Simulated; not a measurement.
# Geometry relaxation of H2

System: H2.
Method: RKS PBE0-D4/def2-TZVP.

Figures and captions count atoms from 1; the log counts them from 0 in places.

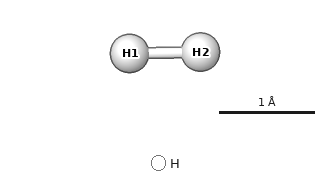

The structure as given in the input (ball-and-stick view, seen at a tilt; atoms are numbered from 1 in the order of the input). Bond lengths as drawn: H–H 0.75 Å.

## Input file
```yaml
crystal:
  periodic: [false, false, false]
  atoms:
    - {symbol: H, position_ang: [-0.930232, 1.513101, -1.691754]}
    - {symbol: H, position_ang: [-1.393732, 2.097869, -1.736717]}
basis:
  gaussian: {orbitals: def2-TZVP}
hamiltonian: {xc: pbe0, dispersion: d4}
relax: {f_tol: 0.005, max_steps: 200}
```

Hardware: 4 threads of Arm Neoverse V1, 23 GiB of memory available, shared host.

Command:
```bash
dft run in.yaml --threads 4 --pin off --events-out ev --progress --plain --max-ram 9574MiB
```

## Output
```
Functional definition: PBE0
  name "PBE0"
  cite "Adamo & Barone, J. Chem. Phys. 110, 6158 (1999) doi:10.1063/1.478522"
  cite "Perdew, Burke & Ernzerhof, Phys. Rev. Lett. 77, 3865 (1996) doi:10.1103/PhysRevLett.77.3865"
  parent pbe
  parameter a = 0.25
  parameter kappa = 0.804
  parameter beta = 0.06672455060314922
  exchange = (1 - a)*pbe_x(kappa = kappa, mu = beta*pi^2/3) + a*exact_x
  correlation = pbe_c(beta = beta)
88 factors; their error is unknown
mean field evaluation 1: about -31.7047 eV, gradient 5.0e0 eV
mean field evaluation 2: about -31.7888 eV, gradient 7.3e-1 eV
mean field evaluation 4: about -31.7886 eV, gradient 6.0e-2 eV
mean field evaluation 8: about -31.7886 eV, gradient 1.7e-5 eV
mean field -31.78861610 eV, -1.1682100946 hartree, gradient 1.7e-5 eV, S^2 0.000000; 0 other end points of the search recorded, 0 dependent functions left out
the calculation of the forces begins
reference -31.78863197 eV, -1.1682106779 hartree; 1, 1 occupied and 11, 11 virtual orbitals, 88 factors
relax step   1: F+E_penalty+E_count = -31.79022312 eV  Δ(F+E_penalty+E_count) = +0.000e0 eV  max|allowed force component| = 3.987e-2 eV/Å  Δτ_max = 0.0000 Å  (15 SCF iters, accepted)
these checks for a lower state are left out or cut short: starts, cluster_reference, orbital_swaps, neighbouring_geometries, increment
88 factors; their error is unknown
mean field evaluation 16: about -31.7887 eV, gradient 6.0e-6 eV
mean field -31.78865273 eV, -1.1682114406 hartree, gradient 6.0e-6 eV, S^2 0.000000; 0 other end points of the search recorded, 0 dependent functions left out
the calculation of the forces begins
reference -31.78866859 eV, -1.1682120236 hartree; 1, 1 occupied and 11, 11 virtual orbitals, 88 factors
relax step   2: F+E_penalty+E_count = -31.79025928 eV  Δ(F+E_penalty+E_count) = -3.616e-5 eV  max|allowed force component| = 9.422e-4 eV/Å  Δτ_max = 0.0007 Å  (14 SCF iters, accepted)
88 factors; their error is unknown
mean field -31.78865273 eV, -1.1682114406 hartree, gradient 6.1e-6 eV, S^2 0.000000; 1 other end points of the search recorded, 0 dependent functions left out
the calculation of the forces begins
reference -31.78866859 eV, -1.1682120236 hartree; 1, 1 occupied and 11, 11 virtual orbitals, 88 factors
Total energy: -31.79027514 eV, -1.1682710632 hartree
Atom 0 at    -0.930661     1.513642    -1.691796 Å, force    -0.000747     0.000942    -0.000072 eV/Å
Atom 1 at    -1.393303     2.097328    -1.736675 Å, force     0.000747    -0.000942     0.000072 eV/Å
Dipole moment:    -0.000000     0.000000    -0.000000 e Å
```

## Trajectory as extended XYZ (Å, eV, eV/Å), 2 frames, from step=1 to step=2
```
2
Properties=species:S:1:pos:R:3:forces:R:3 step=1 energy=-31.79022
H    -0.9302    1.5131   -1.6918   -0.0316   0.0399  -0.0031
H    -1.3937    2.0979   -1.7367    0.0316  -0.0399   0.0031
2
Properties=species:S:1:pos:R:3:forces:R:3 step=2 energy=-31.79026
H    -0.9307    1.5136   -1.6918   -0.0007   0.0009  -0.0001
H    -1.3933    2.0973   -1.7367    0.0007  -0.0009   0.0001
```

## Results in brief

| quantity | value |
| --- | --- |
| outcome | converged |
| total energy | −31.7903 eV |
| mean-field energy | −31.7887 eV |
| dispersion energy | −0.0016 eV |
| SCF solution under orbital rotations | stable |
| largest force (length of the vector) at the end | 0.001 eV/Å |
| dipole moment | 0.00 D |
| peak memory | 0.44 GiB |

The PBE0-D4/def2-TZVP relaxation behind this (2 atoms in its input) took 0.15 s (wall time) on 4 threads of Arm Neoverse V1. The machine was shared with other jobs. The program was a development build.
